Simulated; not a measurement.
**Ba2Bi3: geometry relaxation (part 1 of 2)**

The run: geometry relaxation of Ba2Bi3 (Immm, 10 atoms in the cell). Method and program: DFT PBEsol, scalar-relativistic, plane waves, PAW, no spin polarisation.

The structure derives from an entry of the Crystallography Open Database. It belongs to a series of runs on one base structure; here: biaxial strain in the a-b plane, c and atoms relaxed: -2.0 %. Figures and captions count atoms from 1; the log counts them from 0 in places.

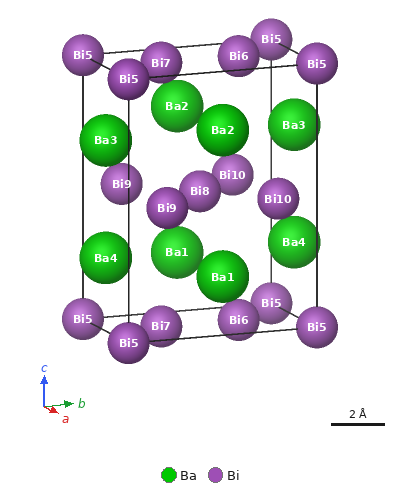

The structure as given in the input (spheres-only view of the cell of the calculation, seen slightly off an axis; atoms are numbered from 1 in the order of the input). An atom can appear more than once, as a periodic image.

## Summary

| quantity | value |
| --- | --- |
| outcome | converged |
| space group (tolerance 0.01 Å) | Immm (71) |
| electrons treated | 130 |
| free energy | −96910.5681 eV |
| Fermi energy | 9.909 eV |
| gap on the k-point mesh | none (metallic) |
| pressure | 1.19 GPa |
| final volume | 364.85 Å³ |
| largest force (length of the vector) at the end | 0.004 eV/Å |
| final cell | a = 4.667 Å, b = 7.665 Å, c = 10.199 Å, α = 90.00°, β = 90.00°, γ = 90.00° |
| hardware | 1 thread of Arm Neoverse V1, 24 GiB of memory available, shared host |
| wall time | 7.7 min |
| peak memory | 1.3 GiB |

## Remarks

Spin–orbit coupling is left out, which matters for Bi.

## Input
```yaml
crystal:
  lattice:
    - [4.6674419297, 0.0, 0.0]
    - [0.0, 7.6646019299, 0.0]
    - [0.0, 0.0, 10.2018273238]
  atoms:
    - { symbol: Ba, position: [0.0, 0.5, 0.2225590746] }
    - { symbol: Ba, position: [0.0, 0.5, 0.7774409254] }
    - { symbol: Ba, position: [0.5, 0.0, 0.7225590746] }
    - { symbol: Ba, position: [0.5, 0.0, 0.2774409254] }
    - { symbol: Bi, position: [0.0, 0.0, 0.0] }
    - { symbol: Bi, position: [0.5, 0.7054056425, 0.0] }
    - { symbol: Bi, position: [0.5, 0.2945943575, 0.0] }
    - { symbol: Bi, position: [0.5, 0.5, 0.5] }
    - { symbol: Bi, position: [0.0, 0.2054056425, 0.5] }
    - { symbol: Bi, position: [0.0, 0.7945943575, 0.5] }
basis:
  ecutwfc: 420
kpoints:
  mp_grid: { grid: [8, 6, 4] }
hamiltonian:
  xc: pbesol
scf:
  occupations: { method: gaussian, width: 0.1 }
output:
  forces: true
  stress: true
  eigenvalues: true
relax:
  adjacent_minimum: "off"
  f_tol: 0.008
  max_steps: 40
  cell: { stress_tol: 0.015, fix: [a, b, gamma] }
```

Launch command:
```bash
dft run input.yaml --threads 1 --pin off --max-ram 2560MiB --backend cpu --events-out ev --progress --plain --runs-dir out
```

## Output
```
Engine: dft, aarch64-unknown-linux-gnu
Pseudopotentials: kind: paw
Pseudopotential: Ba, paw, valence charge 10, recommended cutoff 420 eV (normal), Ba.paw
Pseudopotential: Bi, paw, valence charge 15, recommended cutoff 420 eV (normal), Bi.paw
Functional definition: PBEsol
  exchange = pbesol_x
  correlation = pbesol_c
Crystal: 10 atoms, lattice volume = 364.961 Å³
Basis set: ecut = 420 eV, 7145 PW (Γ), exchange–correlation on 64×108×144 points (8 copies of the dense FFT grid, shifted against one another)
Bands: 78, of which v1, the nominal top of the filled ones, is band 65 counted from 1 (64 counted from 0)
Symmetry: 16 space group operations
Space group: Immm (ITA 71), of the structure as read, at distance tolerance 7.1e-5 Å
k-points: 60 of 192
Non-local potential: Ba, projectors of the file, l = 0: 3, l = 1: 2, l = 2: 2, l = 3: 2
Non-local potential: Bi, projectors of the file, l = 0: 2, l = 1: 2, l = 2: 2, l = 3: 2
PAW form: soft (Blöchl's): semilocal exchange-correlation on the pseudo side does not see the compensation charge
PAW frozen core: Ba, regenerated for the run's functional, and the local potential with it (the file was generated under x = pbe(κ = 0.804, μ = 0.2195149727645171), c = pbe(β = 0.06672455060314922))
PAW frozen core: Bi, regenerated for the run's functional, and the local potential with it (the file was generated under x = pbe(κ = 0.804, μ = 0.2195149727645171), c = pbe(β = 0.06672455060314922))
PAW one-centre angular grid: Ba, 194 points (default); XC on 64 Gauss nodes
PAW one-centre angular grid: Bi, 590 points (default); XC on 64 Gauss nodes
Initial density: superposition of atomic densities (neutral atoms: chi_scale 0, normalization atom), corrected by the library's trained network
Initial wavefunctions: pseudopotential atomic-orbital guess
Functional: x = pbesol(κ = 0.804, μ = 0.12345679012345678), c = pbesol(β = 0.046)
SCF iter   1: F=—  HF=-96910.570681 eV  |F-HF|=—  |Δ(HF+E_count)|=         —  Δρ=2.21e-3  dr2=2.24e-2  ethr=1.77e-3  ⟨swp⟩=10.5  Hψ=24534  notcnv=0  defer=9
preconditioner: auto → Kerker (q_TF=auto, 2.297 Å⁻¹)  [metal: Δε(μ)=0.014 eV  Ē_g=10.041 eV  σ=0.100 eV  W_gap=0.08  n_scr=76 (ndim 8)  ℏωp=15.3 eV  f_vac=0.000  D(μ)=6.22/eV (n_scr^D=38)]
SCF iter   2: F=—  HF=-96910.567759 eV  |F-HF|=—  |Δ(HF+E_count)|=   2.92e-3  Δρ=1.33e-3  dr2=9.29e-3  ethr=1.73e-5  ⟨swp⟩=2.1  Hψ=9070  notcnv=0  defer=12
SCF iter   3: F=—  HF=-96910.566688 eV  |F-HF|=—  |Δ(HF+E_count)|=   1.07e-3  Δρ=3.03e-4  dr2=7.13e-4  ethr=7.15e-6  ⟨swp⟩=2.5  Hψ=6650  notcnv=0  defer=12
SCF iter   4: F=—  HF=-96910.566609 eV  |F-HF|=—  |Δ(HF+E_count)|=   7.97e-5  Δρ=1.05e-4  dr2=1.10e-4  ethr=5.48e-7  ⟨swp⟩=2.0  Hψ=7969  notcnv=0  defer=12
SCF iter   5: F=—  HF=-96910.566595 eV  |F-HF|=—  |Δ(HF+E_count)|=   1.35e-5  Δρ=4.15e-5  dr2=1.70e-5  ethr=8.48e-8  ⟨swp⟩=2.0  Hψ=5457  notcnv=0  defer=12
SCF iter   6: F=—  HF=-96910.566800 eV  |F-HF|=—  |Δ(HF+E_count)|=   2.04e-4  Δρ=8.68e-6  dr2=5.81e-7  ethr=1.31e-8  ⟨swp⟩=2.0  Hψ=6348  notcnv=0  defer=12
SCF iter   7: F=-96910.566800 eV  HF=-96910.566800 eV  |F-HF|=3.43e-8  |Δ(HF+E_count)|=   6.34e-9  Δρ=3.14e-6  dr2=7.92e-8  ethr=7.69e-11  ⟨swp⟩=12.0  Hψ=27466  notcnv=0
SCF 1 converged in 7 iterations: F = -96910.566800 eV  dr2 = 7.92e-8
  greatest PAW one-centre occupation: 0.988 electrons in one spin orbital (limit 2), on the Bi atom at site 7 (counted from 0), in its partial waves of l = 2
relax step   1: F+E_penalty+E_count = -96910.56679959 eV  Δ(F+E_penalty+E_count) = +0.000e0 eV  max|allowed force component| = 3.777e-2 eV/Å  Δτ_max = 0.0000 Å  P = +1.176 GPa  Ω = 364.961 Å³  fix = [a, b, gamma]  reactions: a +1.686, b +1.886 GPa  (7 SCF iters, dr2 threshold 1.00e-7 eV, accepted)
Crystal: 10 atoms, lattice volume = 364.869 Å³
Initial density: handed on by an earlier stage of this run
Initial wavefunctions: those handed on with the density
iter 1 solved again at ethr=3.31e-6 eV; its pass at ethr=3.10e-3 eV (dr2=4.31e-3 eV) is discarded
SCF iter   1: F=—  HF=-96910.569146 eV  |F-HF|=—  |Δ(HF+E_count)|=         —  Δρ=5.60e-4  dr2=5.49e-3  ethr=3.31e-6  ⟨swp⟩=2.8  Hψ=18227  notcnv=0
preconditioner: auto → Kerker (q_TF=auto, 2.297 Å⁻¹)  [metal: Δε(μ)=0.009 eV  Ē_g=10.044 eV  σ=0.100 eV  W_gap=0.05  n_scr=76 (ndim 8)  ℏωp=15.3 eV  f_vac=0.000  D(μ)=5.99/eV (n_scr^D=34)]
SCF iter   2: F=—  HF=-96910.568362 eV  |F-HF|=—  |Δ(HF+E_count)|=   7.84e-4  Δρ=3.34e-4  dr2=2.32e-3  ethr=3.31e-6  ⟨swp⟩=1.0  Hψ=4681  notcnv=0
SCF iter   3: F=—  HF=-96910.567861 eV  |F-HF|=—  |Δ(HF+E_count)|=   5.02e-4  Δρ=8.26e-5  dr2=4.49e-5  ethr=1.78e-6  ⟨swp⟩=2.8  Hψ=7560  notcnv=0
SCF iter   4: F=—  HF=-96910.568047 eV  |F-HF|=—  |Δ(HF+E_count)|=   1.86e-4  Δρ=2.64e-5  dr2=1.10e-5  ethr=3.45e-8  ⟨swp⟩=2.4  Hψ=7790  notcnv=0
SCF iter   5: F=—  HF=-96910.568045 eV  |F-HF|=—  |Δ(HF+E_count)|=   2.01e-6  Δρ=6.96e-6  dr2=3.23e-7  ethr=8.48e-9  ⟨swp⟩=2.0  Hψ=6410  notcnv=0
SCF iter   6: F=-96910.568045 eV  HF=-96910.568045 eV  |F-HF|=3.16e-8  |Δ(HF+E_count)|=   2.69e-8  Δρ=2.32e-6  dr2=5.93e-8  ethr=6.86e-11  ⟨swp⟩=8.2  Hψ=22545  notcnv=0
SCF 2 converged in 6 iterations: F = -96910.568045 eV  dr2 = 5.93e-8
relax step   2: F+E_penalty+E_count = -96910.56804505 eV  Δ(F+E_penalty+E_count) = -1.245e-3 eV  max|allowed force component| = 1.831e-2 eV/Å  Δτ_max = 0.0112 Å  P = +1.188 GPa  Ω = 364.869 Å³  energy of the carried Pulay correction = +8.397e-6 eV  fix = [a, b, gamma]  reactions: a +1.620, b +1.949 GPa  (6 SCF iters, dr2 threshold 8.92e-8 eV, accepted)
Crystal: 10 atoms, lattice volume = 364.849 Å³
iter 1 solved again at ethr=1.26e-8 eV; its pass at ethr=3.10e-3 eV (dr2=1.63e-5 eV) is discarded
SCF iter   1: F=—  HF=-96910.568210 eV  |F-HF|=—  |Δ(HF+E_count)|=         —  Δρ=6.53e-5  dr2=1.85e-5  ethr=1.26e-8  ⟨swp⟩=3.5  Hψ=19887  notcnv=0
preconditioner: auto → Kerker (q_TF=auto, 2.297 Å⁻¹)  [metal: Δε(μ)=0.011 eV  Ē_g=10.045 eV  σ=0.100 eV  W_gap=0.06  n_scr=76 (ndim 8)  ℏωp=15.3 eV  f_vac=0.000  D(μ)=6.05/eV (n_scr^D=34)]
SCF iter   2: F=—  HF=-96910.568124 eV  |F-HF|=—  |Δ(HF+E_count)|=   8.64e-5  Δρ=3.80e-5  dr2=8.26e-6  ethr=1.26e-8  ⟨swp⟩=1.0  Hψ=4681  notcnv=0
SCF iter   3: F=—  HF=-96910.568122 eV  |F-HF|=—  |Δ(HF+E_count)|=   2.37e-6  Δρ=7.15e-6  dr2=8.05e-7  ethr=6.35e-9  ⟨swp⟩=2.2  Hψ=7229  notcnv=0
SCF iter   4: F=—  HF=-96910.568121 eV  |F-HF|=—  |Δ(HF+E_count)|=   1.83e-7  Δρ=2.12e-6  dr2=4.82e-8  ethr=6.19e-10  ⟨swp⟩=2.0  Hψ=6194  notcnv=0
SCF iter   5: F=-96910.568121 eV  HF=-96910.568121 eV  |F-HF|=3.06e-10  |Δ(HF+E_count)|=   5.78e-9  Δρ=6.69e-7  dr2=3.14e-9  ethr=1.61e-11  ⟨swp⟩=6.8  Hψ=19933  notcnv=0
SCF 3 converged in 5 iterations: F = -96910.568121 eV  dr2 = 3.14e-9
relax step   3: F+E_penalty+E_count = -96910.56812134 eV  Δ(F+E_penalty+E_count) = -7.628e-5 eV  max|allowed force component| = 3.670e-3 eV/Å  Δτ_max = 0.0024 Å  P = +1.190 GPa  Ω = 364.849 Å³  energy of the carried Pulay correction = +1.022e-5 eV  fix = [a, b, gamma]  reactions: a +1.625, b +1.945 GPa  (5 SCF iters, dr2 threshold 2.10e-8 eV, accepted)
Initial wavefunctions: pseudopotential atomic-orbital guess (no wavefunctions were taken with the density)
iter 1 solved again at ethr=2.38e-7 eV; its pass at ethr=3.10e-3 eV (dr2=3.09e-4 eV) is discarded
SCF iter   1: F=—  HF=-96910.567921 eV  |F-HF|=—  |Δ(HF+E_count)|=         —  Δρ=1.11e-6  dr2=5.70e-9  ethr=2.38e-7  ⟨swp⟩=3.3  Hψ=37994  notcnv=0
eigensolver tolerance schedule: the retry pair's looser diagonalisation over-reported the residual by 54316.18 of it (diagonalisation noise at an unbounded share of the residual, at the tolerance the schedule requests for it); recorded, not acted on — ethr = c·dr2/N_el stays at c = 1.0e-1
preconditioner: auto → Kerker (q_TF=auto, 2.297 Å⁻¹)  [metal: Δε(μ)=0.012 eV  Ē_g=10.045 eV  σ=0.100 eV  W_gap=0.07  n_scr=76 (ndim 8)  ℏωp=15.3 eV  f_vac=0.000  D(μ)=6.05/eV (n_scr^D=34)]
SCF iter   2: F=—  HF=-96910.568110 eV  |F-HF|=—  |Δ(HF+E_count)|=   1.89e-4  Δρ=6.22e-7  dr2=2.00e-9  ethr=4.38e-12  ⟨swp⟩=4.2  Hψ=15951  notcnv=0
SCF iter   3: F=—  HF=-96910.568110 eV  |F-HF|=—  |Δ(HF+E_count)|=  2.91e-11  Δρ=3.94e-7  dr2=1.08e-9  ethr=1.53e-12  ⟨swp⟩=1.0  Hψ=4680  notcnv=0
SCF iter   4: F=—  HF=-96910.568110 eV  |F-HF|=—  |Δ(HF+E_count)|=  2.91e-11  Δρ=1.39e-7  dr2=1.01e-10  ethr=1.00e-12  ⟨swp⟩=2.8  Hψ=8001  notcnv=0
SCF iter   5: F=—  HF=-96910.568110 eV  |F-HF|=—  |Δ(HF+E_count)|=  1.46e-11  Δρ=1.02e-7  dr2=3.55e-11  ethr=1.00e-12  ⟨swp⟩=1.0  Hψ=4680  notcnv=0
SCF iter   6: F=-96910.568110 eV  HF=-96910.568110 eV  |F-HF|=0.00e0  |Δ(HF+E_count)|=    0.00e0  Δρ=3.59e-8  dr2=5.82e-12  ethr=1.00e-12  ⟨swp⟩=7.2  Hψ=25851  notcnv=0
SCF 4 converged in 6 iterations: F = -96910.568110 eV  dr2 = 5.82e-12
relax step   4: F+E_penalty+E_count = -96910.56811026 eV  Δ(F+E_penalty+E_count) = +1.108e-5 eV  max|allowed force component| = 3.671e-3 eV/Å  Δτ_max = 0.0000 Å  P = +1.190 GPa  Ω = 364.849 Å³  fix = [a, b, gamma]  reactions: a +1.626, b +1.945 GPa  stress off target by 5.70e-4 GPa on what of the cell is left free  SCF on the basis re-selected at this cell (its energy is not comparable with the rows above)  (6 SCF iters)
```

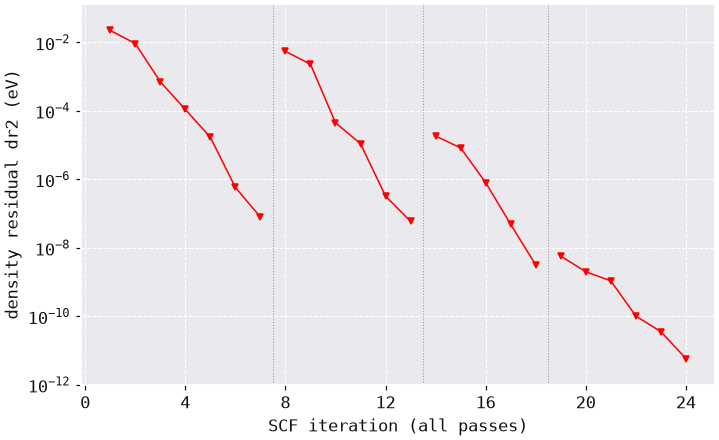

Convergence of the self-consistent field: density residual dr2 against the SCF iteration. The dotted lines part the SCF passes of the relaxation: geometry steps, rejected trials and re-solves on a re-selected basis. The passes take 7, 6, 5 and 6 iterations.

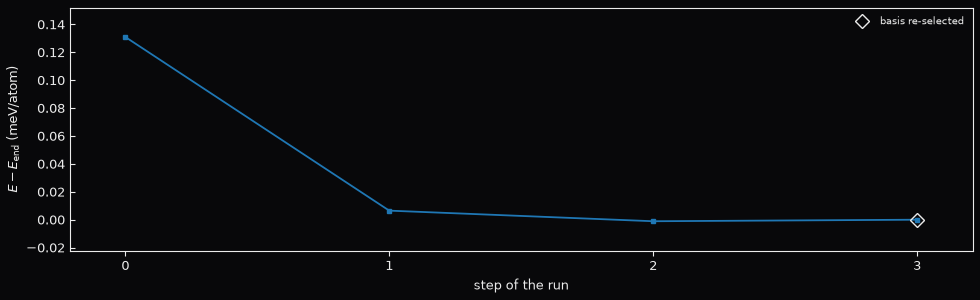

Progress of the relaxation, step by step (the first geometry is step 0 here and step 1 in the log). The largest moves relative to the cell, 0.012 Å, are those of Ba1, Ba2, Ba3 and Ba4. By element the largest moves are Ba 0.012 Å, Bi 0.007 Å. Distances before and after: Bi6–Bi7 3.149 → 3.134 Å, Ba1–Bi8 3.668 → 3.658 Å, Ba1–Bi5 4.454 → 4.460 Å, Ba1–Bi10 3.621 → 3.615 Å. The space group stays Immm (No. 71). After 2 geometry steps the energy has fallen by 0.1 meV per atom. Largest force component: 0.038 eV/Å at the start, 0.0037 eV/Å at the end. The pressure goes from 1.18 to 1.19 GPa. A last SCF at the same geometry on a re-selected plane-wave basis shifts the energy by +0.0 meV per atom. (Atoms are counted from 1 in the order of the input.)

```
basis re-selected at this cell: Δ(F+E_penalty+E_count) = +1.108e-5 eV, ΔP = +0.000 GPa vs the last step (what re-selecting the basis moved, of the pressure what is left beyond the Pulay correction that the steps carried, after the strain that the cell walked since its last selection, with what the two solves' SCF thresholds leave and, on support functions, any second-order correction that the steps lacked; it is no measure of the basis error at this ecutwfc). This SCF's stress stands 5.70e-4 GPa from its target on what of the cell is left free (relax.cell.stress_tol is 1.50e-2 GPa) and its largest allowed force component is 3.67e-3 eV/Å (relax.f_tol is 8.00e-3 eV/Å): within both
SCF converged after 6 iterations
Free energy (F): -96910.568110 eV
Harris-Foulkes:  -96910.568110 eV  (|F-HF|=0.00e0)
Internal energy: -96910.537856 eV  (E = F + TS)
E sigma→0 (E₀):  -96910.552983 eV
Entropy (-TS):   -0.030254 eV (-3.025 meV/atom)
Fermi energy:    9.909223 eV
```
